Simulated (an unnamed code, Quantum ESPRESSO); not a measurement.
# BN (F-43m): converging a phonon run, part 4 of 5

Which settings are enough for the phonons of BN (F-43m)?

Quantum ESPRESSO 7.5; DFT PBE, scalar-relativistic, plane waves, PseudoDojo norm-conserving pseudopotentials.

So far. Step 11 (Zone-centre response, alpha_mix 0.7): The highest optical mode without the LO-TO term lies at 1029.3 cm⁻¹, +0.0 from the run before; 22 response iterations. Step 12 (Linear response at Γ, alpha_mix 0.9): The highest optical mode without the LO-TO term lies at 1029.3 cm⁻¹, +0.0 from the run before; 20 response iterations. The relaxed cell has a = 3.623 Å (conventional setting).

**20. Ground state, conv_thr 1e-10 Ry**

Contents of scf.in:

```
&CONTROL
  calculation = 'scf'
  prefix      = 'x'
  outdir      = './tmp'
  pseudo_dir  = './pseudo'
  tprnfor     = .true.
  tstress     = .true.
/
&SYSTEM
  ibrav       = 2
  celldm(1)   = 6.8470987
  nat         = 2
  ntyp        = 2
  ecutwfc     = 84.0
  occupations = 'fixed'
  nbnd        = 6
/
&ELECTRONS
  conv_thr         = 1.0d-10
  mixing_beta      = 0.7
  electron_maxstep = 100
/
ATOMIC_SPECIES
 B      10.8100  B.upf
 N      14.0070  N.upf
ATOMIC_POSITIONS crystal
 B      0.000000000   0.000000000   0.000000000
 N      0.750000000   0.750000000   0.750000000
K_POINTS automatic
 12 12 12 0 0 0
```

On the command line:

```bash
$ OMP_NUM_THREADS=1 mpirun -n 2 pw.x -nk 2 -in scf.in > scf.out
```

What it wrote:

```text
[banners, grids, parts of the stress and lines that vanish by symmetry left out]
[banner, memory and clock lines left out]
Program PWSCF v.7.5

[...]
kinetic-energy cutoff     =      84.0000  Ry
     charge density cutoff     =     336.0000  Ry
     scf convergence threshold =      1.0E-10
[...]
Exchange-correlation= PBE
                           (   1   4   3   4   0   0   0)
[...]
24 Sym. Ops. (no inversion) found
[...]
number of k points=    72
[...]
c_bands:  1 eigenvalues not converged
     c_bands:  1 eigenvalues not converged
[...]
c_bands:  1 eigenvalues not converged
[...]
End of self-consistent calculation
[...]
highest occupied, lowest unoccupied level (ev):    11.0461   15.5714
!    total energy              =     -26.80561755 Ry
[...]
convergence has been achieved in  12 iterations
[...]
atom    1 type  1   force =     0.00000000    0.00000000    0.00000000
     atom    2 type  2   force =     0.00000000    0.00000000    0.00000000
     Total force =     0.000000     Total SCF correction =     0.000000
[...]
total   stress  (Ry/bohr**3)                   (kbar)     P=        0.23
[...]
XML data file, charge density, pseudopotentials, collected wavefunctions
```

**21. Zone-centre response, conv_thr 1e-10 Ry**

It starts from a fresh copy of the ground state of step 20.

Contents of ph.in:

```
phonons
&INPUTPH
  prefix = 'x'
  outdir = './tmp'
  fildyn = 's.dyn'
  tr2_ph = 1.0d-18
  epsil  = .true.
/
0.000000000000 0.000000000000 0.000000000000
```

On the command line:

```bash
$ OMP_NUM_THREADS=1 mpirun -n 2 ph.x -nk 2 -in ph.in > ph.out
```

What it wrote:

```text
[banners, grids, parts of the stress and lines that vanish by symmetry left out]
[banner, memory and clock lines left out]
Program PHONON v.7.5

[...]
Exchange-correlation= PBE
                           (   1   4   3   4   0   0   0)
[...]
kinetic-energy cut-off    =      84.0000  Ry
     charge density cut-off    =     336.0000  Ry
     convergence threshold     =      1.0E-18
[...]
Exchange-correlation= PBE
                           (   1   4   3   4   0   0   0)
[...]
q = (   0.0000000   0.0000000   0.0000000 )
     25 Sym.Ops. (with q -> -q+G )
     G cutoff =  399.0182  (   8363 G-vectors)     FFT grid: ( 30, 30, 30)
     number of k points=    72
[...]
Mode symmetry, T_d (-43m)  point group:
[...]
Dielectric constant
[...]
End of electric fields calculation
          Dielectric constant in cartesian axis
          (       4.550582881       0.000000000       0.000000000 )
[...]
Ey  (       -0.00000        1.91007       -0.00000 )
      Ez  (       -0.00000        0.00000        1.91007 )
           atom    2  N     Mean Z*:       -1.91007
      Ex  (       -1.91007       -0.00000       -0.00000 )
      Ey  (       -0.00000       -1.91007        0.00000 )
      Ez  (       -0.00000        0.00000       -1.91007 )
          Effective charges Sum: Mean:       -0.00000
[...]
Effective charges (d Force / dE) in cartesian axis with asr applied:
           atom    1  B     Mean Z*:        1.91007
[...]
atom    2  N     Mean Z*:       -1.91007
[...]
q = (    0.000000000   0.000000000   0.000000000 )
[...]
freq (    1) =       0.188751 [THz] =       6.296058 [cm-1]
     freq (    2) =       0.188751 [THz] =       6.296058 [cm-1]
     freq (    3) =       0.188751 [THz] =       6.296058 [cm-1]
     freq (    4) =      30.857878 [THz] =    1029.308006 [cm-1]
     freq (    5) =      30.857878 [THz] =    1029.308006 [cm-1]
     freq (    6) =      30.857878 [THz] =    1029.308006 [cm-1]
[...]
Mode symmetry, T_d (-43m)  point group:
     freq (   1-   3) =          6.3  [cm-1]   --> T_2  G_15 P_4   I+R
     freq (   4-   6) =       1029.3  [cm-1]   --> T_2  G_15 P_4   I+R
```

The highest optical mode without the LO-TO term lies at 1029.3 cm⁻¹, -0.0 from the run before; 22 response iterations.

**22. Self-consistent run for the response, conv_thr 1e-12 Ry**

scf.in, as its differences from that of step 20:

```diff
@@ -18,3 +18,3 @@
 &ELECTRONS
-  conv_thr         = 1.0d-10
+  conv_thr         = 1.0d-12
   mixing_beta      = 0.7
```

On the command line:

```bash
$ OMP_NUM_THREADS=1 mpirun -n 2 pw.x -nk 2 -in scf.in > scf.out
```

What it wrote:

```text
[banners, grids, parts of the stress and lines that vanish by symmetry left out]
[banner, memory and clock lines left out]
Program PWSCF v.7.5

[...]
kinetic-energy cutoff     =      84.0000  Ry
     charge density cutoff     =     336.0000  Ry
     scf convergence threshold =      1.0E-12
[...]
Exchange-correlation= PBE
                           (   1   4   3   4   0   0   0)
[...]
24 Sym. Ops. (no inversion) found
[...]
number of k points=    72
[...]
c_bands:  1 eigenvalues not converged
     c_bands:  1 eigenvalues not converged
[...]
c_bands:  1 eigenvalues not converged
[...]
End of self-consistent calculation
[...]
highest occupied, lowest unoccupied level (ev):    11.0461   15.5714
!    total energy              =     -26.80561755 Ry
[...]
convergence has been achieved in  17 iterations
[...]
atom    1 type  1   force =     0.00000000    0.00000000    0.00000000
     atom    2 type  2   force =     0.00000000    0.00000000    0.00000000
     Total force =     0.000000     Total SCF correction =     0.000000
[...]
total   stress  (Ry/bohr**3)                   (kbar)     P=        0.21
[...]
XML data file, charge density, pseudopotentials, collected wavefunctions
```

**23. Zone-centre response, conv_thr 1e-12 Ry**

It starts from a fresh copy of the ground state of step 22.

ph.in is that of step 21.

On the command line:

```bash
$ OMP_NUM_THREADS=1 mpirun -n 2 ph.x -nk 2 -in ph.in > ph.out
```

What it wrote:

```text
[banners, grids, parts of the stress and lines that vanish by symmetry left out]
[banner, memory and clock lines left out]
Program PHONON v.7.5

[...]
Exchange-correlation= PBE
                           (   1   4   3   4   0   0   0)
[...]
kinetic-energy cut-off    =      84.0000  Ry
     charge density cut-off    =     336.0000  Ry
     convergence threshold     =      1.0E-18
[...]
Exchange-correlation= PBE
                           (   1   4   3   4   0   0   0)
[...]
q = (   0.0000000   0.0000000   0.0000000 )
     25 Sym.Ops. (with q -> -q+G )
     G cutoff =  399.0182  (   8363 G-vectors)     FFT grid: ( 30, 30, 30)
     number of k points=    72
[...]
Mode symmetry, T_d (-43m)  point group:
[...]
Dielectric constant
[...]
End of electric fields calculation
          Dielectric constant in cartesian axis
          (       4.550601735       0.000000000       0.000000000 )
[...]
Ey  (       -0.00000        1.91006        0.00000 )
      Ez  (       -0.00000        0.00000        1.91006 )
           atom    2  N     Mean Z*:       -1.91008
      Ex  (       -1.91008       -0.00000       -0.00000 )
      Ey  (       -0.00000       -1.91008       -0.00000 )
      Ez  (       -0.00000       -0.00000       -1.91008 )
          Effective charges Sum: Mean:       -0.00002
[...]
Effective charges (d Force / dE) in cartesian axis with asr applied:
           atom    1  B     Mean Z*:        1.91007
[...]
atom    2  N     Mean Z*:       -1.91007
[...]
q = (    0.000000000   0.000000000   0.000000000 )
[...]
freq (    1) =       0.041745 [THz] =       1.392475 [cm-1]
     freq (    2) =       0.041745 [THz] =       1.392475 [cm-1]
     freq (    3) =       0.041745 [THz] =       1.392475 [cm-1]
     freq (    4) =      30.857528 [THz] =    1029.296332 [cm-1]
     freq (    5) =      30.857528 [THz] =    1029.296332 [cm-1]
     freq (    6) =      30.857528 [THz] =    1029.296332 [cm-1]
[...]
Mode symmetry, T_d (-43m)  point group:
     freq (   1-   3) =          1.4  [cm-1]   --> T_2  G_15 P_4   I+R
     freq (   4-   6) =       1029.3  [cm-1]   --> T_2  G_15 P_4   I+R
```

The highest optical mode without the LO-TO term lies at 1029.3 cm⁻¹, -0.0 from the run before; 22 response iterations.

**24. The series together: conv_thr**

No sum rule. Series, by row:

```
conv_thr (Ry)  mode 1 (cm⁻¹)  mode 2 (cm⁻¹)  mode 3 (cm⁻¹)  mode 4 (cm⁻¹)  mode 5 (cm⁻¹)  mode 6 (cm⁻¹)  mean ε∞  pressure (GPa)
      1.00e-4         -87.43         -87.43         -87.43           1027           1027           1027    4.565           -0.57
      1.00e-6          23.01          23.01          23.01           1029           1029           1029     4.55            0.06
      1.00e-8          12.62          12.62          12.62           1029           1029           1029    4.551            0.03
     1.00e-10            6.3            6.3            6.3           1029           1029           1029    4.551            0.02
     1.00e-12           1.39           1.39           1.39           1029           1029           1029    4.551            0.02
```

Shifts of the modes along the series. Table of frequency less that of the tightest run, optical mode 1 by log10 conv_thr:

```
log10 conv_thr  frequency less that of the tightest run, optical mode 1 (cm⁻¹)
        -12.00                                                               0
        -10.00                                                            0.01
         -8.00                                                            0.04
         -6.00                                                            0.16
         -4.00                                                           -2.73
```

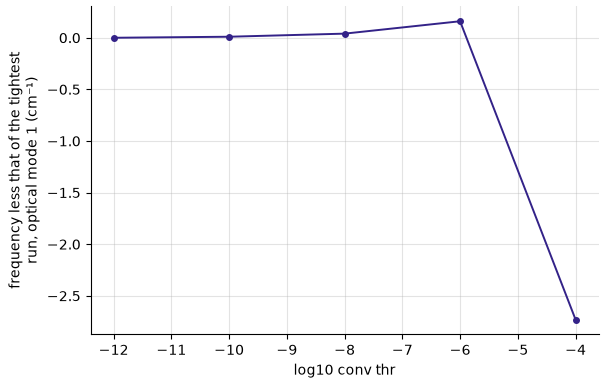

Frequency less that of the tightest run, optical mode 1 against log10 conv_thr.

The optical modes lie up to 2.7 cm⁻¹ from the reference run of the series, and 0.01 cm⁻¹ in the run next to it. These are the frequencies of ph.x before the sum rule.

(Part 4 of 5 ends here.)

[Host names and launcher messages were left out of these logs when they were recorded.]

[Logs are printed without paths, hosts, clocks, repeated set-up lines and the standing remarks that a program may print on its own settings, such as how far it seeks lower states.]

[Hosts, paths, dates, database ids (printed as entryN), source tags and the programs' standing remarks are cut or masked in the printed files.]
